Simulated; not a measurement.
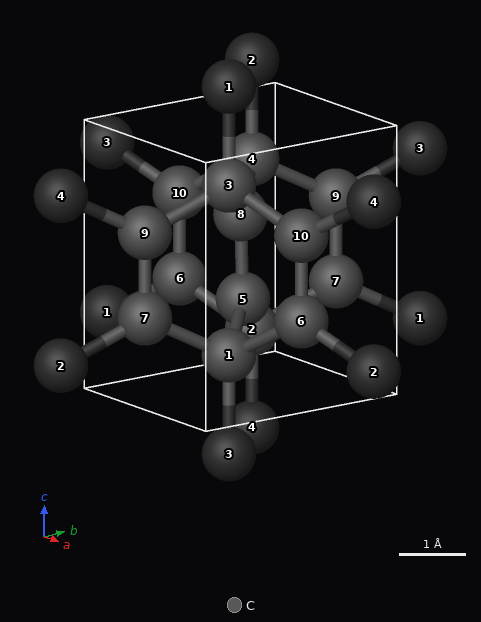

**Figure 1.** The structure (ball-and-stick view of the cell of the calculation, seen slightly off an axis; neighbours outside the cell are drawn fainter; atoms are numbered from 1 in the order of the input). An atom can appear more than once, as a periodic image. Near neighbours in the periodic cell (some may lie outside the picture): C has 4 C at 1.45 to 1.63 Å; C has 3 C at 1.32 to 1.63 Å.

Run report: C, single-point calculation

The run: single-point calculation of C (P1, 10 atoms in the cell). Method and program: DFT r2SCAN, scalar-relativistic, plane waves, PAW, no spin polarisation.

The structure derives from an entry of the Crystallography Open Database. It belongs to a series of runs on one base structure; here: atom 5 (C) moved -0.100 A along Cartesian [1 -1 0]. Figures and captions count atoms from 1; the log counts them from 0 in places.

Input
```yaml
crystal:
  lattice:
    - [4.8242128959, 0.0, 0.0]
    - [-2.412106448, 4.1778909211, 0.0]
    - [0.0, 0.0, 4.1546453698]
  atoms:
    - { symbol: C, position: [0.6666666667, 0.3333333333, 0.1839393359] }
    - { symbol: C, position: [0.3333333333, 0.6666666667, 0.1839393359] }
    - { symbol: C, position: [0.6666666667, 0.3333333333, 0.8160606641] }
    - { symbol: C, position: [0.3333333333, 0.6666666667, 0.8160606641] }
    - { symbol: C, position: [0.4938050311, 0.5169249699, 0.340729158] }
    - { symbol: C, position: [0.0, 0.5, 0.340729158] }
    - { symbol: C, position: [0.5, 0.0, 0.340729158] }
    - { symbol: C, position: [0.5, 0.5, 0.659270842] }
    - { symbol: C, position: [0.5, 0.0, 0.659270842] }
    - { symbol: C, position: [0.0, 0.5, 0.659270842] }
basis:
  ecutwfc: 500
kpoints:
  mp_grid: { grid: [12, 12, 10] }
hamiltonian:
  xc: r2scan
scf:
  occupations: { method: gaussian, width: 0.15 }
output:
  forces: true
  stress: true
  eigenvalues: true
  write_density: true
  write_potential: true
  elf: true
  volumetric_format: npy
```

Run as:
```bash
dft run input.yaml --threads 2 --pin off --max-ram 5120MiB --backend cpu --events-out ev --progress --plain --runs-dir out
```

The program's output
```
Engine: dft, aarch64-unknown-linux-gnu
Pseudopotentials: kind: paw
Pseudopotential: C, paw, valence charge 4, recommended cutoff 500 eV (meta_gga), C.paw
Functional definition: r2SCAN
  parameter k0 = 0.174
  parameter k1 = 0.065
  parameter a1 = 4.9479
  exchange = r2scan_x(k0 = k0, k1 = k1, a1 = a1)
  correlation = r2scan_c
Crystal: 10 atoms, lattice volume = 83.737 Å³
Basis set: ecut = 500 eV, 2145 PW (Γ), exchange–correlation on 144×144×128 points (64 copies of the dense FFT grid, shifted against one another)
Bands: 30, of which v1, the nominal top of the filled ones, is band 20 counted from 1 (19 counted from 0)
Symmetry: 1 space group operations
Space group: P1 (ITA 1), of the structure as read, at distance tolerance 4.4e-5 Å
k-points: 724 of 1440 (time reversal used)
Non-local potential: C, projectors of the file, l = 0: 2, l = 1: 2, l = 2: 1
PAW form: soft (Blöchl's): semilocal exchange-correlation on the pseudo side does not see the compensation charge
PAW frozen core: C, regenerated for the run's functional (the file was generated under x = pbe(κ = 0.804, μ = 0.2195149727645171), c = pbe(β = 0.06672455060314922))
PAW one-centre angular grid: C, 302 points (default); XC on 239 of its mesh's 2573 points in the sphere
Initial density: superposition of atomic densities (neutral atoms: chi_scale 0, normalization atom), corrected by the library's trained network
Initial wavefunctions: pseudopotential atomic-orbital guess
Functional: x = r2scan, c = r2scan; τ floored in thin density (d = 2e-4 eV/Å³)
SCF iter   1: F=—  HF=-2510.368272 eV  |F-HF|=—  |Δ(HF+E_count)|=         —  Δρ=1.90e-2  dr2=3.99e-1  dr2_τ=2.00e0  ethr=1.77e-3  ⟨swp⟩=5.8  Hψ=104013  notcnv=0  defer=316
preconditioner: auto → Kerker (q_TF=auto, 2.412 Å⁻¹)  [metal: Δε(μ)=0.038 eV  Ē_g=15.811 eV  σ=0.150 eV  W_gap=0.14  n_scr=20 (ndim 8)  ℏωp=25.7 eV  f_vac=0.110  D(μ)=0.30/eV (n_scr^D=0)]
SCF iter   2: F=—  HF=-2510.500920 eV  |F-HF|=—  |Δ(HF+E_count)|=   1.33e-1  Δρ=1.08e-2  dr2=1.23e-1  dr2_τ=3.32e-3  ethr=9.98e-4  ⟨swp⟩=2.7  Hψ=43639  notcnv=0  defer=2682
SCF iter   3: F=—  HF=-2510.476694 eV  |F-HF|=—  |Δ(HF+E_count)|=   2.42e-2  Δρ=2.35e-3  dr2=1.11e-2  dr2_τ=3.41e-4  ethr=3.09e-4  ⟨swp⟩=2.0  Hψ=28395  notcnv=0  defer=2682
SCF iter   4: F=—  HF=-2510.476884 eV  |F-HF|=—  |Δ(HF+E_count)|=   1.90e-4  Δρ=1.03e-3  dr2=2.24e-3  dr2_τ=2.62e-5  ethr=2.77e-5  ⟨swp⟩=2.6  Hψ=32920  notcnv=0  defer=2682
SCF iter   5: F=—  HF=-2510.477889 eV  |F-HF|=—  |Δ(HF+E_count)|=   1.01e-3  Δρ=3.29e-4  dr2=1.99e-4  dr2_τ=4.67e-6  ethr=5.60e-6  ⟨swp⟩=2.6  Hψ=31691  notcnv=0  defer=2682
SCF iter   6: F=—  HF=-2510.478168 eV  |F-HF|=—  |Δ(HF+E_count)|=   2.79e-4  Δρ=1.09e-4  dr2=1.71e-5  dr2_τ=5.23e-7  ethr=4.98e-7  ⟨swp⟩=2.2  Hψ=31547  notcnv=0  defer=2682
SCF iter   7: F=—  HF=-2510.478197 eV  |F-HF|=—  |Δ(HF+E_count)|=   2.92e-5  Δρ=4.54e-5  dr2=2.70e-6  dr2_τ=2.23e-7  ethr=4.26e-8  ⟨swp⟩=2.1  Hψ=34645  notcnv=0  defer=2682
SCF iter   8: F=—  HF=-2510.478199 eV  |F-HF|=—  |Δ(HF+E_count)|=   1.28e-6  Δρ=2.35e-5  dr2=7.59e-7  dr2_τ=6.04e-8  ethr=6.75e-9  ⟨swp⟩=2.0  Hψ=32050  notcnv=0  defer=2682
SCF iter   9: F=-2510.478199 eV  HF=-2510.478199 eV  |F-HF|=9.54e-8  |Δ(HF+E_count)|=   1.05e-7  Δρ=7.71e-6  dr2=9.27e-8  dr2_τ=3.57e-9  ethr=2.50e-10  ⟨swp⟩=13.7  Hψ=175523  notcnv=0
SCF 1 converged in 9 iterations: F = -2510.478199 eV  dr2 = 9.27e-8
  greatest PAW one-centre occupation: 0.688 electrons in one spin orbital (limit 2), on the C atom at site 4 (counted from 0), in its partial waves of l = 0
```

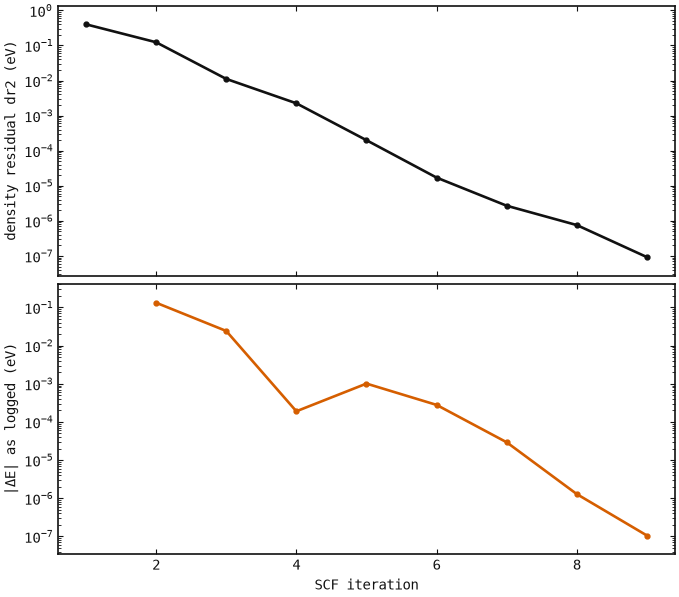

**Figure 2.** Convergence of the self-consistent field: density residual dr2 and size of the energy change against the SCF iteration. The residual falls at every step.

```
SCF converged after 9 iterations
Free energy (F): -2510.478199 eV
Harris-Foulkes:  -2510.478199 eV  (|F-HF|=9.54e-8)
Internal energy: -2510.471906 eV  (E = F + TS)
E sigma→0 (E₀):  -2510.475052 eV
Entropy (-TS):   -0.006293 eV (-0.629 meV/atom)
Fermi energy:    8.138748 eV
--- Per-component energies (eV) ---
  E_band       = -68.728768
  E_kinetic    = 909.549629
  E_local      = -1638.591156  (includes V_loc(G=0)·N_el)
  E_nonlocal   = 266.509319
  E_hartree    = 538.953468
  E_xc         = -472.497279
  E_vxc        = -653.871217  (∫ρ·V_xc dr)
  E_paw        = -1007.546599  (= ΣΔE_a)
  E_vpaw       = -66.003797  (= ΣTr[D̂ρ^β])
  E_aug_tail   = 0.000044  (compensation charges beyond the density's cutoff)
  E_vtau       = 35.777699  (kinetic-family band-sum trace: ∫τ·v_τ [+ j·A + Jᵃ·Aᵃ] dr)
  E_ewald      = -1106.601594
  E_core_change = -0.247737  (= ΣΔE_core)
  E_smearing   = -0.006293  (= −TS)
  E_closure    = 0.000000  (closes the sum)
  Σ components = -2510.478199   (vs F -2510.478199, Δ=0.00e0)
--- Forces (eV/Å), atoms counted from 1 ---
  atom   1  C     -0.62593744     0.51132833     0.07746679
  atom   2  C     -1.34793455     0.87221617    -0.47823576
  atom   3  C      0.03712963    -0.03820862    -0.21338213
  atom   4  C      0.04544218    -0.02495576     0.22663940
  atom   5  C      3.67597972    -2.57540903     0.50742064
  atom   6  C     -0.55586365    -0.09574812    -0.03834722
  atom   7  C     -0.42240021     0.69420951    -0.02999517
  atom   8  C     -0.69769796     0.62737038    -0.14298088
  atom   9  C     -0.02950211     0.10923291     0.05220132
  atom  10  C     -0.07923781    -0.08002305     0.03944365
  max |Σ_I F_I| component: 2.31e-4 eV/Å
--- Stress (GPa, compression-positive) ---
        1.223472      -0.613391      -0.547238
       -0.613391       0.324992       0.356047
       -0.547237       0.356046       0.328336
  P = ⅓ Tr σ = 0.6256 GPa (6.256 kbar)
--- Band table (eV; the first three rows and the last of 724) ---
  k-point 0: bands = ["-13.7921", "-9.5282", "-7.8940", "-7.8430", "-7.5204", "-6.3013", "-4.0639", "-1.7665", "-1.6053", "-1.4979", "-1.3360", "-1.1800", "-0.3056", "-0.2809", "3.5851", "3.5992", "5.0956", "5.5578", "5.6072", "8.0892", "9.6778", "12.0326", "12.0488", "12.7599", "12.8386", "14.8761", "15.0345", "16.2778", "16.6782", "16.7220"]
  k-point 1: bands = ["-13.7298", "-9.4680", "-8.2422", "-7.8552", "-7.8032", "-5.4748", "-4.5223", "-1.9545", "-1.9279", "-1.3536", "-1.2914", "-1.2568", "0.2409", "0.2670", "3.3601", "3.3711", "4.8685", "5.6247", "5.6554", "8.1036", "9.7469", "11.9019", "11.9172", "13.0913", "13.1893", "14.7436", "14.8532", "16.3005", "16.6542", "16.6972"]
  k-point 2: bands = ["-13.5465", "-9.4260", "-9.0939", "-7.7469", "-7.6956", "-5.3993", "-4.1424", "-2.6869", "-2.6716", "-1.1628", "-1.1289", "-0.2935", "1.0763", "1.0863", "2.8037", "2.8279", "4.1881", "5.7694", "5.7895", "8.1417", "9.9529", "11.5958", "11.6115", "13.7615", "14.1288", "14.3250", "14.7158", "16.2817", "16.4994", "16.5950"]
  k-point 723: bands = ["-11.8901", "-10.7341", "-10.4267", "-9.4673", "-7.5500", "-4.2009", "-4.0155", "-2.2187", "-1.5301", "0.0010", "0.9754", "1.1912", "1.3804", "1.5422", "1.8753", "1.9920", "2.1767", "4.3341", "5.2504", "7.2505", "8.4635", "9.7702", "12.9473", "14.4032", "14.7144", "15.1912", "15.6317", "16.1314", "16.6521", "16.8904"]
```

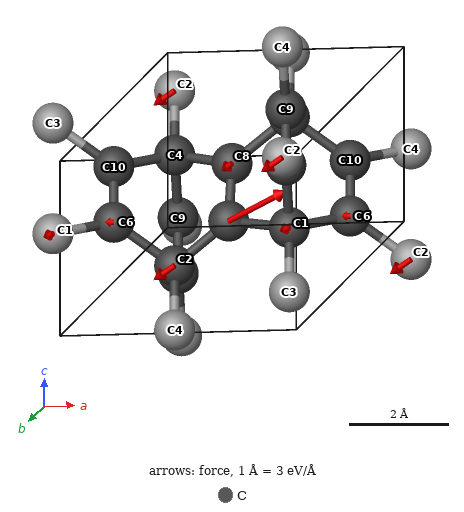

**Figure 3.** Forces on the atoms as red arrows (ball-and-stick view of the cell of the calculation, seen at an oblique angle; neighbours outside the cell are drawn fainter; atoms are numbered from 1 in the order of the input); the smallest are left out. The largest act on C5 (4.52 eV/Å); C2 (1.68 eV/Å). The geometry is not a stationary point of this energy.

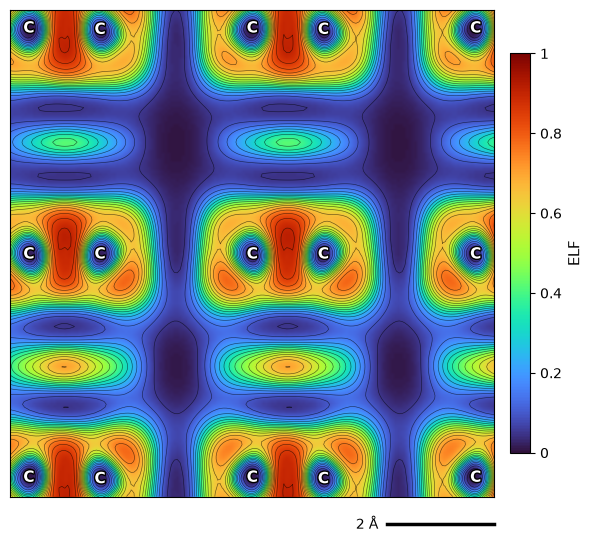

**Figure 4.** Electron localisation function on the (011) plane of the conventional cell. Atoms in the plane: C. C–C (1.33 Å): the ELF peaks at about 0.90 between the atoms (inside overlapping PAW spheres, so only a guide) (a multiple bond by its length, whose ELF region spreads away from the axis). In a PAW calculation such maps are meaningful between the atoms, not at the nuclei.

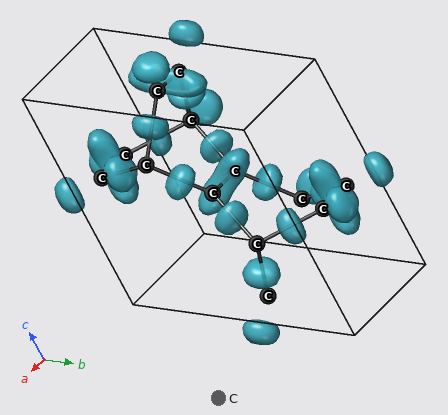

**Figure 5.** Isosurface of the ELF at 0.85 (cyan), seen at an oblique angle. Core shells and regions of very low density are left out. Sticks mark near contacts. The outline is the cell set on symmetry axes. Values along the shortest contacts: C–C (1.32 Å): the ELF peaks at about 0.90 between the atoms (inside overlapping PAW spheres, so only a guide) (a double or triple bond).

Results in brief

```tsv
quantity	value
outcome	converged
space group (tolerance 0.01 Å)	P1 (1)
electrons treated	40
free energy	−2510.4782 eV
Fermi energy	8.139 eV
gap on the k-point mesh	none (metallic)
pressure	0.63 GPa
largest force (length of the vector)	4.517 eV/Å
hardware	2 threads of Arm Neoverse V1, 24 GiB of memory available, shared host
wall time	5.1 min (CPU time 10 min)
peak memory	1.9 GiB
```
